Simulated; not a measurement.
# Magnetic state of hypothetical La2CoTe2S2 from several starts, part 3 of 3

Wanted: the moments of hypothetical La2CoTe2S2 and the energy of each order that was tried.

Plane-wave spin-polarised DFT; first run at PBE with U = 4.55 eV on Co d; each input names its own settings.

So far, largest site moment (μB): step 4 (start 1: ferro +) 1.86; step 5 (run 2 (antiferro q=(0,1/2,1/2) +−)) 1.86.

In doubt: couplings from runs with rigid moments are approximate, which bears on exchange couplings and what follows from them.

### 6. Start 3: antiferro q=(0,1/2,0) +−

Level of this step: PBE with U = 4.55 eV on Co d; plane-wave spin-polarised DFT, collinear, default PAW files, self-consistent single point.

A self-consistent run from these starting moments shows which magnetic state they lead to.

The shells start from the occupation matrices of the lowest run so far, in the hope that the orders share one orbital state.

This order needs a doubled cell of 14 atoms.

This run holds the same structure in another cell (c 7.660 → 6.178 Å, α 47.6 → 113.8°, β 59.5 → 113.8°).

input.yaml

```yaml
crystal:
  lattice:
    - [7.23381774, -2.21905476, 1.19540763]
    - [14.46763548, 4.43810952, 2.39081526]
    - [-3.4823324, 0.0, 5.10349952]
  atoms:
    - { symbol: La, position: [0.16273816, 0.08136908, 0.66274346] }
    - { symbol: La, position: [0.16273816, 0.58136908, 0.66274346] }
    - { symbol: La, position: [0.83726184, 0.41863092, 0.33725654] }
    - { symbol: La, position: [0.83726184, 0.91863092, 0.33725654] }
    - { symbol: Co, position: [0.0, 0.0, 0.0], spin: 3.0 }
    - { symbol: Co, position: [0.0, 0.5, 0.0], spin: -3.0 }
    - { symbol: Te, position: [0.49999876, 0.24999938, 0.74402077] }
    - { symbol: Te, position: [0.49999876, 0.74999938, 0.74402077] }
    - { symbol: Te, position: [0.50000124, 0.25000062, 0.25597923] }
    - { symbol: Te, position: [0.50000124, 0.75000062, 0.25597923] }
    - { symbol: S, position: [0.7965081, 0.39825405, 0.79655485] }
    - { symbol: S, position: [0.7965081, 0.89825405, 0.79655485] }
    - { symbol: S, position: [0.2034919, 0.10174595, 0.20344515] }
    - { symbol: S, position: [0.2034919, 0.60174595, 0.20344515] }
magnetization:
  spin_polarized: true
kpoints:
  mp_grid: { grid: [6, 3, 6] }
hamiltonian:
  xc: pbe
  hubbard:
    occupation_matrices:
      a2_more:
        matrix:
          - [0.9726, 0.0004, 0.0, -0.006, 0.0]
          - [0.0004, 0.9838, 0.0, -0.0055, 0.0]
          - [0.0, 0.0, 0.9755, 0.0, -0.0062]
          - [-0.006, -0.0055, 0.0, 0.9698, 0.0]
          - [0.0, 0.0, -0.0062, 0.0, 0.9803]
      a2_less:
        matrix:
          - [0.9473, -0.0183, -0.0002, 0.0011, -0.0001]
          - [-0.0183, 0.3775, -0.0001, 0.4208, -0.0001]
          - [-0.0002, -0.0001, 0.3677, -0.0002, -0.4131]
          - [0.0011, 0.4208, -0.0002, 0.6272, -0.0001]
          - [-0.0001, -0.0001, -0.4131, -0.0001, 0.6914]
    sites:
      - { site: 4, l: d, u_eff: 4.55, starting_ns: [{ spin: up, occupation_matrix: a2_more }, { spin: down, occupation_matrix: a2_less }] }
      - { site: 5, l: d, u_eff: 4.55, starting_ns: [{ spin: up, occupation_matrix: a2_less }, { spin: down, occupation_matrix: a2_more }] }
    projectors: ortho-atomic
scf:
  occupations: { method: fermi_dirac, width: 0.1 }
  lower_state_search: "off"
checkpoint:
  write: ground.run
  compress: false
  write_wavefunctions: false
  write_every: 100000
```

Run with:

```console
> dft run input.yaml --threads 4 --pin off --max-ram 8192MiB --backend cpu --events-out ev --progress --plain --runs-dir out
```

Numbers of over 12 decimals in the logs are rounded to 6 here.

The log of the run:

```text
[...]
Crystal: 14 atoms, lattice volume = 364.640 Å³
Basis set: ecut = 420 eV, 7133 PW (Γ)
Bands: 104, of which v1, the nominal top of the filled ones, is band 83 counted from 1 (82 counted from 0)
Symmetry: 2 space group operations
[...]
k-points: 56 of 108
[...]
Starting moments: Σ|m| = 6 μB on 2 of 14 sites
[...]
Free energy (F): -66796.184377 eV
[...]
Internal energy: -66796.108581 eV  (E = F + TS)
E sigma→0 (E₀):  -66796.146479 eV
Entropy (-TS):   -0.075797 eV (-5.414 meV/atom)
Fermi energy:    10.743686 eV
[...]
--- Specified on-site occupations, and those of the state reported ---
  electrons in the specified blocks: 15.7862 specified, 15.7912 found
[...]
Occupation matrices written to <dir>
[key lines of the parts left out:]
SCF converged after 15 iterations
Magnetization: 0.0000 μB (83.0000 up, 83.0000 down)
```

The job ended after 90 s (4 threads of Arm Neoverse V1, shared host; peak memory 4.2 GiB; 5.9 min of CPU time).

Site moment by atom:

```
atom  site moment (μB)
 La1              0.00
 La2              0.00
 La3              0.00
 La4              0.00
 Co5              1.86
 Co6             -1.86
 Te7              0.00
 Te8              0.00
 Te9              0.00
Te10              0.00
 S11              0.00
 S12              0.00
 S13              0.00
 S14              0.00
```

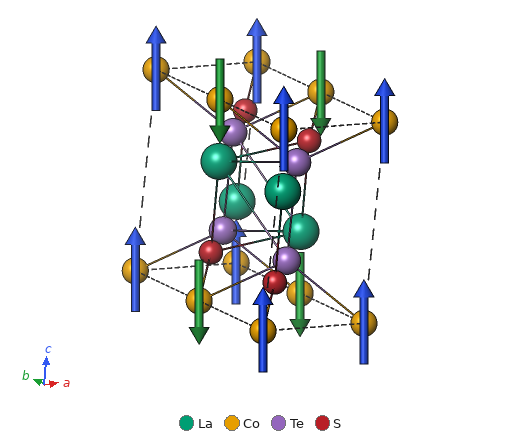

Site moment as arrows, the longest 1.86 μB. Up and down stand for the sign. Arrows give size and sign along the axis of quantisation, drawn up and down the page. The two directions have two colours. Bonds to atoms that aren't drawn are left out. Some periodic images of atoms are drawn too.

The run ends antiferromagnetic, with moments up to 1.86 μB, 1.99 meV an atom below the first run in free energy.

### 7. Run 4 (antiferro q=(0,0,1/2) +−)

The shells start from the occupation matrices of the lowest run so far, in the hope that the orders share one orbital state.

This order needs a doubled cell of 14 atoms.

This run holds the same structure in another cell (b 15.321 → 7.660 Å, c 6.178 → 12.357 Å).

input.yaml

```yaml
crystal:
  lattice:
    - [7.23381774, -2.21905476, 1.19540763]
    - [7.23381774, 2.21905476, 1.19540763]
    - [-6.9646648, 0.0, 10.20699904]
  atoms:
    - { symbol: La, position: [0.16273816, 0.16273816, 0.33137173] }
    - { symbol: La, position: [0.16273816, 0.16273816, 0.83137173] }
    - { symbol: La, position: [0.83726184, 0.83726184, 0.16862827] }
    - { symbol: La, position: [0.83726184, 0.83726184, 0.66862827] }
    - { symbol: Co, position: [0.0, 0.0, 0.0], spin: 3.0 }
    - { symbol: Co, position: [0.0, 0.0, 0.5], spin: -3.0 }
    - { symbol: Te, position: [0.49999876, 0.49999876, 0.372010385] }
    - { symbol: Te, position: [0.49999876, 0.49999876, 0.872010385] }
    - { symbol: Te, position: [0.50000124, 0.50000124, 0.127989615] }
    - { symbol: Te, position: [0.50000124, 0.50000124, 0.627989615] }
    - { symbol: S, position: [0.7965081, 0.7965081, 0.398277425] }
    - { symbol: S, position: [0.7965081, 0.7965081, 0.898277425] }
    - { symbol: S, position: [0.2034919, 0.2034919, 0.101722575] }
    - { symbol: S, position: [0.2034919, 0.2034919, 0.601722575] }
magnetization:
  spin_polarized: true
kpoints:
  mp_grid: { grid: [6, 6, 3] }
hamiltonian:
  xc: pbe
  hubbard:
    occupation_matrices:
      a2_more:
        matrix:
          - [0.9729, 0.0006, 0.0, -0.0058, 0.0]
          - [0.0006, 0.984, 0.0, -0.0053, 0.0]
          - [0.0, 0.0, 0.9749, 0.0, -0.0066]
          - [-0.0058, -0.0053, 0.0, 0.97, 0.0]
          - [0.0, 0.0, -0.0066, 0.0, 0.9801]
      a2_less:
        matrix:
          - [0.9467, -0.0188, -0.0001, 0.0005, 0.0]
          - [-0.0188, 0.3772, -0.0001, 0.4202, 0.0]
          - [-0.0001, -0.0001, 0.3707, -0.0001, -0.411]
          - [0.0005, 0.4202, -0.0001, 0.6265, 0.0]
          - [0.0, 0.0, -0.411, 0.0, 0.6928]
    sites:
      - { site: 4, l: d, u_eff: 4.55, starting_ns: [{ spin: up, occupation_matrix: a2_more }, { spin: down, occupation_matrix: a2_less }] }
      - { site: 5, l: d, u_eff: 4.55, starting_ns: [{ spin: up, occupation_matrix: a2_less }, { spin: down, occupation_matrix: a2_more }] }
    projectors: ortho-atomic
scf:
  occupations: { method: fermi_dirac, width: 0.1 }
  lower_state_search: "off"
checkpoint:
  write: ground.run
  compress: false
  write_wavefunctions: false
  write_every: 100000
```

The log of the run:

```text
[...]
Free energy (F): -66796.182139 eV
[...]
Internal energy: -66796.109684 eV  (E = F + TS)
E sigma→0 (E₀):  -66796.145912 eV
Entropy (-TS):   -0.072454 eV (-5.175 meV/atom)
Fermi energy:    10.706463 eV
[...]
--- Specified on-site occupations, and those of the state reported ---
  electrons in the specified blocks: 15.7916 specified, 15.7955 found
[...]
Occupation matrices written to <dir>
[key lines of the parts left out:]
SCF converged after 15 iterations
Magnetization: 0.0000 μB (83.0000 up, 83.0000 down)
```

It took 90 s on 4 threads; peak memory 4.2 GiB; 5.9 min of CPU time.

The run ends antiferromagnetic, with moments up to 1.85 μB, 1.83 meV an atom below the first run in free energy.

### 8. Order 5, typed as antiferro q=(0,1/2,1/2) +−

An open shell under U can end in several orbital states, so this order is run again from the occupation matrices of the lowest run so far.

input.yaml, the sections that differ from step 7:

```yaml
crystal:
  lattice:
    - [7.23381774, -2.21905476, 1.19540763]
    - [14.46763548, 4.43810952, 2.39081526]
    - [3.75148534, 2.21905476, 6.29890715]
  atoms:
    - { symbol: La, position: [0.16273816, 0.74999735, 0.66274346] }
    - { symbol: La, position: [0.16273816, 0.24999735, 0.66274346] }
    - { symbol: La, position: [0.83726184, 0.25000265, 0.33725654] }
    - { symbol: La, position: [0.83726184, 0.75000265, 0.33725654] }
    - { symbol: Co, position: [0.0, 0.0, 0.0], spin: 3.0 }
    - { symbol: Co, position: [0.0, 0.5, 0.0], spin: -3.0 }
    - { symbol: Te, position: [0.49999876, 0.877988995, 0.74402077] }
    - { symbol: Te, position: [0.49999876, 0.377988995, 0.74402077] }
    - { symbol: Te, position: [0.50000124, 0.122011005, 0.25597923] }
    - { symbol: Te, position: [0.50000124, 0.622011005, 0.25597923] }
    - { symbol: S, position: [0.7965081, 0.999976625, 0.79655485] }
    - { symbol: S, position: [0.7965081, 0.499976625, 0.79655485] }
    - { symbol: S, position: [0.2034919, 2.3375e-05, 0.20344515] }
    - { symbol: S, position: [0.2034919, 0.500023375, 0.20344515] }
kpoints:
  mp_grid: { grid: [6, 3, 6] }
# magnetization, hamiltonian, scf, checkpoint: as in step 7
```

The log of the run:

```text
[...]
Crystal: 14 atoms, lattice volume = 364.640 Å³
Basis set: ecut = 420 eV, 7153 PW (Γ), FFT grids on a1−a3, −a1+a2−a3, a3
Bands: 104, of which v1, the nominal top of the filled ones, is band 83 counted from 1 (82 counted from 0)
Symmetry: 2 space group operations
[...]
k-points: 56 of 108
[...]
Starting moments: Σ|m| = 6 μB on 2 of 14 sites
[...]
Free energy (F): -66796.161970 eV
[...]
Internal energy: -66796.081482 eV  (E = F + TS)
E sigma→0 (E₀):  -66796.121726 eV
Entropy (-TS):   -0.080488 eV (-5.749 meV/atom)
Fermi energy:    10.734095 eV
[...]
--- Specified on-site occupations, and those of the state reported ---
  electrons in the specified blocks: 15.7916 specified, 15.7864 found
[...]
Occupation matrices written to <dir>
[key lines of the parts left out:]
SCF converged after 15 iterations
Magnetization: 0.0000 μB (83.0000 up, 83.0000 down)
```

Elapsed: 87 s, on 4 threads; peak memory 4.1 GiB.

The run ends antiferromagnetic, with moments up to 1.86 μB, 0.392 meV an atom below the first run in free energy.

It ends on the same state as the earlier run of this order.

### 9. Start 6: ferro +

The same order again, its shells started from the orbital state of the lowest run.

input.yaml

```yaml
crystal:
  lattice:
    - [7.23381774, -2.21905476, 1.19540763]
    - [7.23381774, 2.21905476, 1.19540763]
    - [-3.4823324, 0.0, 5.10349952]
  atoms:
    - { symbol: La, position: [0.16273816, 0.16273816, 0.66274346] }
    - { symbol: La, position: [0.83726184, 0.83726184, 0.33725654] }
    - { symbol: Co, position: [0.0, 0.0, 0.0], spin: 3.0 }
    - { symbol: Te, position: [0.49999876, 0.49999876, 0.74402077] }
    - { symbol: Te, position: [0.50000124, 0.50000124, 0.25597923] }
    - { symbol: S, position: [0.7965081, 0.7965081, 0.79655485] }
    - { symbol: S, position: [0.2034919, 0.2034919, 0.20344515] }
magnetization:
  spin_polarized: true
kpoints:
  mp_grid: { grid: [6, 6, 6] }
hamiltonian:
  xc: pbe
  hubbard:
    occupation_matrices:
      a2_more:
        matrix:
          - [0.9729, 0.0006, 0.0, -0.0058, 0.0]
          - [0.0006, 0.984, 0.0, -0.0053, 0.0]
          - [0.0, 0.0, 0.9749, 0.0, -0.0066]
          - [-0.0058, -0.0053, 0.0, 0.97, 0.0]
          - [0.0, 0.0, -0.0066, 0.0, 0.9801]
      a2_less:
        matrix:
          - [0.9467, -0.0188, -0.0001, 0.0005, 0.0]
          - [-0.0188, 0.3772, -0.0001, 0.4202, 0.0]
          - [-0.0001, -0.0001, 0.3707, -0.0001, -0.411]
          - [0.0005, 0.4202, -0.0001, 0.6265, 0.0]
          - [0.0, 0.0, -0.411, 0.0, 0.6928]
    sites:
      - { site: 2, l: d, u_eff: 4.55, starting_ns: [{ spin: up, occupation_matrix: a2_more }, { spin: down, occupation_matrix: a2_less }] }
    projectors: ortho-atomic
scf:
  occupations: { method: fermi_dirac, width: 0.1 }
  lower_state_search: "off"
checkpoint:
  write: ground.run
  compress: false
  write_wavefunctions: false
  write_every: 100000
```

The log of the run:

```text
[...]
Crystal: 7 atoms, lattice volume = 182.320 Å³
Basis set: ecut = 420 eV, 3591 PW (Γ)
Bands: 52, of which v1, the nominal top of the filled ones, is band 42 counted from 1 (41 counted from 0)
Symmetry: 2 space group operations
k-points: 112 of 216
[...]
Starting moments: Σ|m| = 3 μB on 1 of 7 sites
[...]
Free energy (F): -33398.078241 eV
[...]
Internal energy: -33398.039928 eV  (E = F + TS)
E sigma→0 (E₀):  -33398.059084 eV
Entropy (-TS):   -0.038313 eV (-5.473 meV/atom)
Fermi energy:    10.756753 eV
[...]
--- Specified on-site occupations, and those of the state reported ---
  electrons in the specified blocks: 7.8958 specified, 7.8930 found
[...]
Occupation matrices written to <dir>
[key lines of the parts left out:]
SCF converged after 15 iterations
Magnetization: 1.9634 μB (42.4817 up, 40.5183 down)
```

Elapsed: 62 s, on 4 threads; peak memory 2.3 GiB; 4 min of CPU time.

The run ends ferromagnetic, with moments up to 1.86 μB.

It ends on the same state as the earlier run of this order.

### 10. Ranking

Lowest of the starts tried; no proof of the ground state. Ranking, by row:

```
               typed order        final state  order kept  energy over the lowest (meV an atom)  energy (meV a magnetic atom)  largest moment (μB)  net moment (μB a cell)  atoms
  antiferro q=(0,1/2,0) +-  antiferromagnetic         yes                                     0                             0                 1.86                       0     14
  antiferro q=(0,0,1/2) +-  antiferromagnetic         yes                                  0.16                         1.119                1.854                       0     14
antiferro q=(0,1/2,1/2) +-  antiferromagnetic         yes                                 1.601                          11.2                1.865                       0     14
                   ferro +      ferromagnetic         yes                                 1.993                         13.95                1.861                   1.963      7
```

### 11. Do the couplings give these energies?

Couplings from a run on the lowest state (rigid moments), for some of the shells:

```
 pair  distance (Å)  mean J (meV)  range within the shell (meV)
Co–Co          4.44        -0.591                             0
Co–Co          6.18        -0.488                             0
Co–Co          7.61         -1.36                             0
Co–Co          7.66        0.0128                             0
Co–Co          8.88        -0.487                             0
Co–Co          9.90       0.00908                             0
```

With E = −Σ J e·e over ordered pairs, summed pair by pair out to 10.81 Å, the orders cost (meV a magnetic atom):

```
               typed order  self-consistent  from the couplings
  antiferro q=(0,1/2,0) +-              0.0                 0.0
  antiferro q=(0,0,1/2) +-              1.1                 1.0
antiferro q=(0,1/2,1/2) +-             11.2                 9.6
                   ferro +             13.9                13.1
```

### 12. Outcome

```yaml
lowest_state_found: antiferromagnetic (typed antiferro q=(0,1/2,0) +−)
largest_site_moment_in_that_state: 1.86 μB
net_moment_a_cell_in_that_state: 0 μB
next_state: antiferromagnetic, 1.12 meV a magnetic atom higher
```

**Reading.** Of the runs that finished, the antiferromagnetic state from the start «antiferro q=(0,1/2,0) +−» lies lowest, with moments up to 1.86 μB, 1.1 meV a magnetic atom below the next, another antiferromagnetic state. The two lowest states lie so close that the mesh, the functional or spin–orbit coupling could swap them. The moments on Co change by no more than 1 % between the orders, so they keep their size. The couplings rank the orders as the self-consistent runs do; the largest miss is 1.65 meV, on an order at 11.2 meV. These are free energies at a smearing of 0.1 eV. Over both relaxations the volume changed by +20.6 %. The shortest Co–Co distance went from 4.09 to 4.44 Å.

What this leaves open: Only free energies at a smearing of 0.1 eV are compared; with states at the Fermi level the differences shift at zero width. Only the starts of this study were tried; further patterns, canted and longer-period orders are not in the ranking. The program's own search for lower states was off in the run that this rests on. This state has no gap, for one spin at least. Whether the real crystal is a metal was not checked: correlation or a distortion that this level or cell lacks can open a gap in such compounds, and a U can create order in a metal. The compound is invented; its stability against other structures was not tested.

[Logs and program files are shortened in this print: banners, set-up blocks, solver, clock and traceback lines can be left out without a mark of their own.]

[Logs are printed without paths, hosts, clocks, repeated set-up lines and the standing remarks that a program may print on its own settings, such as how far it seeks lower states.]

[Hosts, paths, dates, database ids (printed as entryN), source tags and the programs' standing remarks are cut or masked in the printed files.]

[Where a cell is said to come from a database of computed structures, the database is the Materials Project.]
